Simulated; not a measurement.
# Geometry relaxation of Hf12H3CN12F (part 1 of 6)

- system: Hf12H3CN12F (slab, 29 atoms in the cell)
- method: DFT PBE, scalar-relativistic, plane waves, PAW, no spin polarisation

The structure derives from an entry of the Crystallography Open Database. The input holds or restrains some coordinates. Forces given for the steps count only the free coordinates. It belongs to a series of runs on one base structure; here: 1 CH3F a cell, tilted, over a hollow N-N site. Figures and captions count atoms from 1; the log counts them from 0 in places.

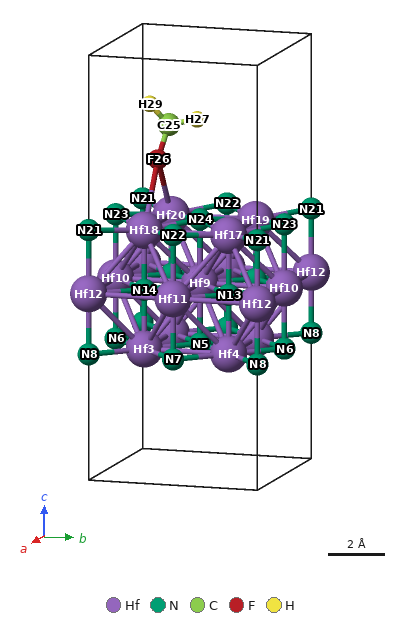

The structure as given in the input (ball-and-stick view of the cell of the calculation, with the vacuum cut short, seen slightly off an axis; atoms are numbered from 1 in the order of the input). An atom can appear more than once, as a periodic image.

### Input
```yaml
crystal:
  lattice:
    - [6.4315507115, 0.0, 0.0]
    - [0.0, 6.4315507115, 0.0]
    - [0.0, 0.0, 24.5405931216]
  atoms:
    - { symbol: Hf, position: [0.25, 0.25, 0.325990491] }
    - { symbol: Hf, position: [0.25, 0.75, 0.325990491] }
    - { symbol: Hf, position: [0.75, 0.25, 0.325990491] }
    - { symbol: Hf, position: [0.75, 0.75, 0.325990491] }
    - { symbol: "N", position: [0.5, 0.5, 0.325990491] }
    - { symbol: "N", position: [0.5, 0.0, 0.325990491] }
    - { symbol: "N", position: [0.0, 0.5, 0.325990491] }
    - { symbol: "N", position: [0.0, 0.0, 0.325990491] }
    - { symbol: Hf, position: [0.5, 0.5, 0.4173311364] }
    - { symbol: Hf, position: [0.5, 0.0, 0.4173311364] }
    - { symbol: Hf, position: [0.0, 0.5, 0.4173311364] }
    - { symbol: Hf, position: [0.0, 0.0, 0.4173311364] }
    - { symbol: "N", position: [0.75, 0.75, 0.4151489883] }
    - { symbol: "N", position: [0.75, 0.25, 0.4151489883] }
    - { symbol: "N", position: [0.25, 0.75, 0.4151489883] }
    - { symbol: "N", position: [0.25, 0.25, 0.4151489883] }
    - { symbol: Hf, position: [0.75, 0.75, 0.5046449757] }
    - { symbol: Hf, position: [0.75, 0.25, 0.5046449757] }
    - { symbol: Hf, position: [0.25, 0.75, 0.5046449757] }
    - { symbol: Hf, position: [0.25, 0.25, 0.5046449757] }
    - { symbol: "N", position: [0.0, 0.0, 0.5131905143] }
    - { symbol: "N", position: [0.0, 0.5, 0.5131905143] }
    - { symbol: "N", position: [0.5, 0.0, 0.5131905143] }
    - { symbol: "N", position: [0.5, 0.5, 0.5131905143] }
    - { symbol: C, position: [0.3906231292, 0.2801962605, 0.6473763501] }
    - { symbol: F, position: [0.5, 0.25, 0.5995779944] }
    - { symbol: H, position: [0.3898562453, 0.4481224814, 0.6577183984] }
    - { symbol: H, position: [0.2284101341, 0.2252055613, 0.6420178814] }
    - { symbol: H, position: [0.4657740082, 0.1915337752, 0.6807822257] }
basis:
  ecutwfc: 420
kpoints:
  mp_grid: { grid: [3, 3, 1] }
hamiltonian:
  xc: pbe
scf:
  occupations: { method: gaussian, width: 0.1 }
output:
  forces: true
  eigenvalues: true
  write_density: true
  write_potential: true
  elf: true
  volumetric_format: npy
relax:
  adjacent_minimum: "off"
  f_tol: 0.04
  max_steps: 100
  constraints: [{ sites: [0, 1, 2, 3, 4, 5, 6, 7] }]
efield:
  axis: 3
  dipole_correction: true
  ramp_width: 0.04
```

Machine: 4 threads of Intel Xeon (Granite Rapids), 32 GiB of memory available, shared host.

Command:
```bash
dft run input.yaml --threads 4 --pin off --max-ram 10240MiB --backend cpu --events-out ev --progress --plain --runs-dir out
```

### Output
```
Engine: dft, x86_64-unknown-linux-gnu
Pseudopotentials: kind: paw
Pseudopotential: Hf, paw, valence charge 26, recommended cutoff 420 eV (normal), Hf.paw
Pseudopotential: N, paw, valence charge 5, recommended cutoff 420 eV (normal), N.paw
Pseudopotential: C, paw, valence charge 4, recommended cutoff 420 eV (normal), C.paw
Pseudopotential: F, paw, valence charge 7, recommended cutoff 420 eV (normal), F.paw
Pseudopotential: H, paw, valence charge 1, recommended cutoff 420 eV (normal), H.paw
Functional definition: PBE
  parameter kappa = 0.804
  parameter beta = 0.06672455060314922
  exchange = pbe_x(kappa = kappa, mu = beta*pi^2/3)
  correlation = pbe_c(beta = beta)
Crystal: 29 atoms, lattice volume = 1015.118 Å³
Basis set: ecut = 420 eV, 19863 PW (Γ), exchange–correlation on 90×90×360 points (8 copies of the dense FFT grid, shifted against one another)
Bands: 232, of which v1, the nominal top of the filled ones, is band 193 counted from 1 (192 counted from 0)
Symmetry: 1 space group operations
Space group: P1 (ITA 1), of the structure as read, at distance tolerance 1.0e-4 Å
k-points: 5 of 9 (time reversal used)
Non-local potential: Hf, projectors of the file, l = 0: 3, l = 1: 2, l = 2: 2, l = 3: 3
Non-local potential: N, projectors of the file, l = 0: 2, l = 1: 2, l = 2: 1
Non-local potential: C, projectors of the file, l = 0: 2, l = 1: 2, l = 2: 1
Non-local potential: F, projectors of the file, l = 0: 2, l = 1: 2, l = 2: 1
Non-local potential: H, projectors of the file, l = 0: 2, l = 1: 1
PAW form: soft (Blöchl's): semilocal exchange-correlation on the pseudo side does not see the compensation charge
PAW one-centre angular grid: Hf, 590 points (default); XC on 64 Gauss nodes
PAW one-centre angular grid: N, 110 points (default); XC on 64 Gauss nodes
PAW one-centre angular grid: C, 110 points (default); XC on 64 Gauss nodes
PAW one-centre angular grid: F, 110 points (default); XC on 64 Gauss nodes
PAW one-centre angular grid: H, 110 points (default); XC on 64 Gauss nodes
Initial density: superposition of atomic densities (neutral atoms: chi_scale 0, normalization atom), corrected by the library's trained network
Initial wavefunctions: pseudopotential atomic-orbital guess
Functional: x = pbe(κ = 0.804, μ = 0.2195149727645171), c = pbe(β = 0.06672455060314922)
SCF iter   1: F=—  HF=-194403.346938 eV  |F-HF|=—  |Δ(HF+E_count)|=         —  Δρ=3.91e-3  dr2=5.52e-1  ethr=1.77e-3  p=0.025 e·Å  D=4.54e-3 V/Å  ΔV_dip=-0.11 eV  dr2_dipole=1.21e-1  V_vac-E_F(+/−)=2.60/2.71 eV  ⟨swp⟩=6.4  Hψ=5022  notcnv=0  defer=8
efield: sawtooth ramp at fractional position 0.9834 (placed from the atoms, in the widest stretch of the axis that holds none; the zero of the levels goes with the place), width 0.0400; the density the first Hamiltonian is built on has a dipole p = 0.025 e·Å; the dipole correction subtracts the counter field D = 4.54e-3 V/Å, which shifts the + side's vacuum level by -0.11 eV against the − side's; the planar-averaged density in the ramp window peaks in size at 5.1e-5 e/Å³
preconditioner: auto → LDOS  [insulator: Δε(μ)=0.281 eV  Ē_g=17.141 eV  σ=0.100 eV  W_gap=0.95  n_scr=238 (ndim 8)  ℏωp=22.2 eV  f_vac=0.643  D(μ)=1.34/eV (n_scr^D=2)  ε∞_Penn≈2.7  β→1.0]
SCF iter   2: F=—  HF=-194403.331130 eV  |F-HF|=—  |Δ(HF+E_count)|=   1.58e-2  Δρ=5.41e-3  dr2=4.97e-1  ethr=1.43e-4  p=0.353 e·Å  D=6.29e-2 V/Å  ΔV_dip=-1.54 eV  dr2_dipole=2.74e-4  V_vac-E_F(+/−)=1.40/2.95 eV  ⟨swp⟩=2.8  Hψ=2099  notcnv=0  defer=153
SCF iter   3: F=—  HF=-194403.251068 eV  |F-HF|=—  |Δ(HF+E_count)|=   8.01e-2  Δρ=1.71e-3  dr2=4.72e-2  ethr=1.29e-4  p=0.259 e·Å  D=4.62e-2 V/Å  ΔV_dip=-1.13 eV  dr2_dipole=7.93e-3  V_vac-E_F(+/−)=1.77/2.90 eV  ⟨swp⟩=2.0  Hψ=1751  notcnv=0  defer=153
SCF iter   4: F=—  HF=-194403.242695 eV  |F-HF|=—  |Δ(HF+E_count)|=   8.37e-3  Δρ=3.69e-4  dr2=3.22e-3  ethr=1.22e-5  p=0.310 e·Å  D=5.52e-2 V/Å  ΔV_dip=-1.36 eV  dr2_dipole=3.81e-5  V_vac-E_F(+/−)=1.59/2.95 eV  ⟨swp⟩=2.2  Hψ=2062  notcnv=0  defer=142
SCF iter   5: F=—  HF=-194403.242022 eV  |F-HF|=—  |Δ(HF+E_count)|=   6.73e-4  Δρ=1.32e-4  dr2=3.53e-4  ethr=8.35e-7  p=0.325 e·Å  D=5.79e-2 V/Å  ΔV_dip=-1.42 eV  dr2_dipole=5.80e-7  V_vac-E_F(+/−)=1.54/2.96 eV  ⟨swp⟩=3.0  Hψ=2040  notcnv=0  defer=142
SCF iter   6: F=—  HF=-194403.242158 eV  |F-HF|=—  |Δ(HF+E_count)|=   1.35e-4  Δρ=7.87e-5  dr2=1.23e-4  ethr=9.14e-8  p=0.330 e·Å  D=5.87e-2 V/Å  ΔV_dip=-1.44 eV  dr2_dipole=1.59e-6  V_vac-E_F(+/−)=1.53/2.97 eV  ⟨swp⟩=3.0  Hψ=1913  notcnv=0  defer=142
SCF iter   7: F=-194403.242175 eV  HF=-194403.242188 eV  |F-HF|=1.23e-5  |Δ(HF+E_count)|=   2.97e-5  Δρ=2.70e-5  dr2=2.37e-5  ethr=1.04e-8  p=0.333 e·Å  D=5.93e-2 V/Å  ΔV_dip=-1.46 eV  dr2_dipole=1.17e-7  V_vac-E_F(+/−)=1.52/2.98 eV  ⟨swp⟩=24.8  Hψ=14489  notcnv=0
SCF 1 converged in 7 iterations: F = -194403.242175 eV  dr2 = 2.37e-5
  Residual-converged pass: ⟨swp⟩=1.0  Hψ=1180  notcnv=0  max |occ|·‖R‖ = 7.0e-9 eV (tolerance 1.0e-8 eV)  dr2=2.37e-5  dr2_onsite=1.74e-6  max |Δocc| = 2.0e-12
  greatest PAW one-centre occupation: 0.998 electrons in one spin orbital (limit 2), on the Hf atom at site 1 (counted from 0), in its partial waves of l = 0
relax step   1: F+E_penalty+E_count = -194403.24217533 eV  Δ(F+E_penalty+E_count) = +0.000e0 eV  max|allowed force component| = 1.283e0 eV/Å  Δτ_max = 0.0000 Å  (7 SCF iters, dr2 threshold 4.00e-5 eV, accepted)
Initial density: handed on by an earlier stage of this run
Initial wavefunctions: those handed on with the density
iter 1 solved again at ethr=1.83e-4 eV; its pass at ethr=3.10e-3 eV (dr2=7.08e-1 eV) is discarded
SCF iter   1: F=—  HF=-194403.536179 eV  |F-HF|=—  |Δ(HF+E_count)|=         —  Δρ=1.45e-2  dr2=7.12e-1  ethr=1.83e-4  p=0.333 e·Å  D=5.93e-2 V/Å  ΔV_dip=-1.46 eV  dr2_dipole=2.59e-3  V_vac-E_F(+/−)=1.52/2.98 eV  ⟨swp⟩=1.0  Hψ=4578  notcnv=0  defer=114
efield: sawtooth ramp at fractional position 0.9834 (handed on by an earlier solve), width 0.0400; the density the first Hamiltonian is built on has a dipole p = 0.333 e·Å; the dipole correction subtracts the counter field D = 5.93e-2 V/Å, which shifts the + side's vacuum level by -1.46 eV against the − side's; the planar-averaged density in the ramp window peaks in size at 6.4e-6 e/Å³
preconditioner: auto → LDOS  [insulator: Δε(μ)=0.244 eV  Ē_g=17.108 eV  σ=0.100 eV  W_gap=0.91  n_scr=238 (ndim 8)  ℏωp=22.2 eV  f_vac=0.641  D(μ)=2.51/eV (n_scr^D=4)  ε∞_Penn≈2.7  β→1.0]
SCF iter   2: F=—  HF=-194403.525884 eV  |F-HF|=—  |Δ(HF+E_count)|=   1.03e-2  Δρ=7.39e-3  dr2=4.19e-1  ethr=1.83e-4  p=0.310 e·Å  D=5.52e-2 V/Å  ΔV_dip=-1.35 eV  dr2_dipole=1.32e-2  V_vac-E_F(+/−)=1.63/2.98 eV  ⟨swp⟩=3.6  Hψ=2450  notcnv=0  defer=114
SCF iter   3: F=—  HF=-194403.417359 eV  |F-HF|=—  |Δ(HF+E_count)|=   1.09e-1  Δρ=2.94e-3  dr2=5.94e-2  ethr=1.08e-4  p=0.322 e·Å  D=5.74e-2 V/Å  ΔV_dip=-1.41 eV  dr2_dipole=3.58e-4  V_vac-E_F(+/−)=1.56/2.97 eV  ⟨swp⟩=3.0  Hψ=2647  notcnv=0  defer=136
SCF iter   4: F=—  HF=-194403.400407 eV  |F-HF|=—  |Δ(HF+E_count)|=   1.70e-2  Δρ=3.78e-4  dr2=1.11e-3  ethr=1.54e-5  p=0.328 e·Å  D=5.85e-2 V/Å  ΔV_dip=-1.44 eV  dr2_dipole=9.48e-5  V_vac-E_F(+/−)=1.53/2.97 eV  ⟨swp⟩=3.0  Hψ=1783  notcnv=0  defer=136
SCF iter   5: F=—  HF=-194403.400317 eV  |F-HF|=—  |Δ(HF+E_count)|=   9.04e-5  Δρ=1.13e-4  dr2=8.41e-5  ethr=2.59e-8  p=0.329 e·Å  D=5.86e-2 V/Å  ΔV_dip=-1.44 eV  dr2_dipole=8.09e-9  V_vac-E_F(+/−)=1.53/2.97 eV  ⟨swp⟩=24.6  Hψ=16092  notcnv=0
SCF iter   6: F=-194403.400316 eV  HF=-194403.400318 eV  |F-HF|=1.92e-6  |Δ(HF+E_count)|=   1.36e-6  Δρ=2.13e-5  dr2=8.63e-6  ethr=2.18e-8  p=0.330 e·Å  D=5.88e-2 V/Å  ΔV_dip=-1.44 eV  dr2_dipole=9.24e-7  V_vac-E_F(+/−)=1.53/2.97 eV  ⟨swp⟩=19.0  Hψ=14124  notcnv=0
SCF 2 converged in 6 iterations: F = -194403.400316 eV  dr2 = 8.63e-6
[... from here on the iterations of each SCF are left out, up to the last one ...]
relax step   2: F+E_penalty+E_count = -194403.40031628 eV  Δ(F+E_penalty+E_count) = -1.581e-1 eV  max|allowed force component| = 5.869e-1 eV/Å  Δτ_max = 0.1947 Å  (6 SCF iters, dr2 threshold 1.00e-4 eV, accepted)
[... from here on the SCF iterations and repeated set-up lines of each step are left out, up to the last step ...]
SCF 3 converged in 6 iterations: F = -194403.487475 eV  dr2 = 7.38e-6
relax step   3: F+E_penalty+E_count = -194403.48747527 eV  Δ(F+E_penalty+E_count) = -8.716e-2 eV  max|allowed force component| = 1.783e-1 eV/Å  Δτ_max = 0.1930 Å  (6 SCF iters, dr2 threshold 2.15e-5 eV, accepted)
SCF 4 converged in 7 iterations: F = -194403.533397 eV  dr2 = 1.63e-6
relax step   4: F+E_penalty+E_count = -194403.53339672 eV  Δ(F+E_penalty+E_count) = -4.592e-2 eV  max|allowed force component| = 1.993e-1 eV/Å  Δτ_max = 0.1958 Å  (7 SCF iters, dr2 threshold 2.94e-6 eV, accepted)
SCF 5 converged in 7 iterations: F = -194403.560363 eV  dr2 = 7.14e-7
relax step   5: F+E_penalty+E_count = -194403.56036282 eV  Δ(F+E_penalty+E_count) = -2.697e-2 eV  max|allowed force component| = 2.901e-1 eV/Å  Δτ_max = 0.1994 Å  (7 SCF iters, dr2 threshold 3.67e-6 eV, accepted)
SCF 6 converged in 6 iterations: F = -194403.581658 eV  dr2 = 2.01e-6
relax step   6: F+E_penalty+E_count = -194403.58165839 eV  Δ(F+E_penalty+E_count) = -2.130e-2 eV  max|allowed force component| = 3.074e-1 eV/Å  Δτ_max = 0.1960 Å  (6 SCF iters, dr2 threshold 8.41e-5 eV, accepted)
SCF 7 converged in 6 iterations: F = -194403.600406 eV  dr2 = 2.23e-6
relax step   7: F+E_penalty+E_count = -194403.60040595 eV  Δ(F+E_penalty+E_count) = -1.875e-2 eV  max|allowed force component| = 2.752e-1 eV/Å  Δτ_max = 0.1937 Å  (6 SCF iters, dr2 threshold 9.45e-5 eV, accepted)
SCF 8 converged in 5 iterations: F = -194403.619102 eV  dr2 = 1.35e-5
relax step   8: F+E_penalty+E_count = -194403.61910177 eV  Δ(F+E_penalty+E_count) = -1.870e-2 eV  max|allowed force component| = 2.451e-1 eV/Å  Δτ_max = 0.1913 Å  (5 SCF iters, dr2 threshold 6.07e-5 eV, accepted)
SCF 9 converged in 6 iterations: F = -194403.639347 eV  dr2 = 2.99e-6
relax step   9: F+E_penalty+E_count = -194403.63934730 eV  Δ(F+E_penalty+E_count) = -2.025e-2 eV  max|allowed force component| = 2.034e-1 eV/Å  Δτ_max = 0.1948 Å  (6 SCF iters, dr2 threshold 4.76e-5 eV, accepted)
SCF 10 converged in 6 iterations: F = -194403.662572 eV  dr2 = 4.34e-6
relax step  10: F+E_penalty+E_count = -194403.66257187 eV  Δ(F+E_penalty+E_count) = -2.322e-2 eV  max|allowed force component| = 1.635e-1 eV/Å  Δτ_max = 0.1997 Å  (6 SCF iters, dr2 threshold 2.85e-5 eV, accepted)
SCF 11 converged in 6 iterations: F = -194403.687989 eV  dr2 = 4.12e-6
relax step  11: F+E_penalty+E_count = -194403.68798887 eV  Δ(F+E_penalty+E_count) = -2.542e-2 eV  max|allowed force component| = 1.781e-1 eV/Å  Δτ_max = 0.1950 Å  (6 SCF iters, dr2 threshold 1.73e-5 eV, accepted)
SCF 12 converged in 6 iterations: F = -194403.709385 eV  dr2 = 5.33e-6
relax step  12: F+E_penalty+E_count = -194403.70938531 eV  Δ(F+E_penalty+E_count) = -2.140e-2 eV  max|allowed force component| = 2.230e-1 eV/Å  Δτ_max = 0.1930 Å  (6 SCF iters, dr2 threshold 2.05e-5 eV, accepted)
SCF 13 converged in 6 iterations: F = -194403.723132 eV  dr2 = 5.16e-6
relax step  13: F+E_penalty+E_count = -194403.72313238 eV  Δ(F+E_penalty+E_count) = -1.375e-2 eV  max|allowed force component| = 2.442e-1 eV/Å  Δτ_max = 0.1962 Å  (6 SCF iters, dr2 threshold 4.97e-5 eV, accepted)
SCF 14 converged in 6 iterations: F = -194403.734201 eV  dr2 = 3.50e-6
relax step  14: F+E_penalty+E_count = -194403.73420066 eV  Δ(F+E_penalty+E_count) = -1.107e-2 eV  max|allowed force component| = 2.087e-1 eV/Å  Δτ_max = 0.1950 Å  (6 SCF iters, dr2 threshold 5.97e-5 eV, accepted)
SCF 15 converged in 5 iterations: F = -194403.742571 eV  dr2 = 3.05e-5
relax step  15: F+E_penalty+E_count = -194403.74257056 eV  Δ(F+E_penalty+E_count) = -8.370e-3 eV  max|allowed force component| = 1.684e-1 eV/Å  Δτ_max = 0.1904 Å  (5 SCF iters, dr2 threshold 3.18e-5 eV, accepted)
SCF 16 converged in 5 iterations: F = -194403.749003 eV  dr2 = 1.62e-5
relax step  16: F+E_penalty+E_count = -194403.74900343 eV  Δ(F+E_penalty+E_count) = -6.433e-3 eV  max|allowed force component| = 1.612e-1 eV/Å  Δτ_max = 0.1951 Å  (5 SCF iters, dr2 threshold 1.85e-5 eV, accepted)
SCF 17 converged in 5 iterations: F = -194403.752866 eV  dr2 = 1.18e-5
relax step  17: F+E_penalty+E_count = -194403.75286559 eV  Δ(F+E_penalty+E_count) = -3.862e-3 eV  max|allowed force component| = 2.728e-1 eV/Å  Δτ_max = 0.1870 Å  (5 SCF iters, dr2 threshold 1.69e-5 eV, accepted)
SCF 18 converged in 5 iterations: F = -194403.758203 eV  dr2 = 3.30e-6
relax step  18: F+E_penalty+E_count = -194403.75820259 eV  Δ(F+E_penalty+E_count) = -5.337e-3 eV  max|allowed force component| = 1.468e-1 eV/Å  Δτ_max = 0.0982 Å  (5 SCF iters, dr2 threshold 6.82e-5 eV, accepted)
SCF 19 converged in 6 iterations: F = -194403.761484 eV  dr2 = 4.25e-7
relax step  19: F+E_penalty+E_count = -194403.76148405 eV  Δ(F+E_penalty+E_count) = -3.281e-3 eV  max|allowed force component| = 1.163e-2 eV/Å  Δτ_max = 0.0947 Å  (6 SCF iters, dr2 threshold 6.24e-6 eV, accepted)
SCF 20 converged in 3 iterations: F = -194403.761484 eV  dr2 = 5.41e-8
relax step  20: F+E_penalty+E_count = -194403.76148428 eV  Δ(F+E_penalty+E_count) = -2.299e-7 eV  max|allowed force component| = 1.158e-2 eV/Å  Δτ_max = 0.0000 Å  (3 SCF iters, accepted)
SCF 21 converged in 9 iterations: F = -194403.762415 eV  dr2 = 1.48e-8
relax step  21: F+E_penalty+E_count = -194403.76241476 eV  Δ(F+E_penalty+E_count) = -9.305e-4 eV  max|allowed force component| = 2.295e-1 eV/Å  Δτ_max = 0.1985 Å  (9 SCF iters, accepted)
SCF 22 converged in 4 iterations: F = -194403.764658 eV  dr2 = 1.74e-6
relax step  22: F+E_penalty+E_count = -194403.76465807 eV  Δ(F+E_penalty+E_count) = -2.243e-3 eV  max|allowed force component| = 6.125e-2 eV/Å  Δτ_max = 0.0237 Å  (4 SCF iters, dr2 threshold 5.23e-5 eV, accepted)
SCF 23 converged in 6 iterations: F = -194403.765520 eV  dr2 = 8.92e-8
relax step  23: F+E_penalty+E_count = -194403.76551983 eV  Δ(F+E_penalty+E_count) = -8.618e-4 eV  max|allowed force component| = 1.360e-2 eV/Å  Δτ_max = 0.0701 Å  (6 SCF iters, accepted)
SCF 24 converged in 8 iterations: F = -194403.765215 eV  dr2 = 4.98e-8
relax step  24: F+E_penalty+E_count = -194403.76521533 eV  Δ(F+E_penalty+E_count) = +3.045e-4 eV  max|allowed force component| = 1.791e-1 eV/Å  Δτ_max = 0.1742 Å  (8 SCF iters, rejected (line search))
SCF 25 converged in 7 iterations: F = -194403.766215 eV  dr2 = 2.46e-8
relax step  25: F+E_penalty+E_count = -194403.76621514 eV  Δ(F+E_penalty+E_count) = -6.953e-4 eV  max|allowed force component| = 2.358e-2 eV/Å  Δτ_max = 0.0843 Å  (7 SCF iters, accepted)
SCF 26 converged in 7 iterations: F = -194403.766597 eV  dr2 = 3.58e-8
relax step  26: F+E_penalty+E_count = -194403.76659724 eV  Δ(F+E_penalty+E_count) = -3.821e-4 eV  max|allowed force component| = 6.372e-2 eV/Å  Δτ_max = 0.0955 Å  (7 SCF iters, accepted)
SCF 27 converged in 5 iterations: F = -194403.766798 eV  dr2 = 4.67e-7
relax step  27: F+E_penalty+E_count = -194403.76679833 eV  Δ(F+E_penalty+E_count) = -2.011e-4 eV  max|allowed force component| = 5.472e-2 eV/Å  Δτ_max = 0.0408 Å  (5 SCF iters, dr2 threshold 4.06e-6 eV, accepted)
SCF 28 converged in 5 iterations: F = -194403.767078 eV  dr2 = 1.71e-7
```

Time and hardware: the PBE relaxation behind this (29 atoms in its input) took 13 min on 4 threads of Intel Xeon 6975P-C (Granite Rapids). The machine was shared, and the program was a development build.
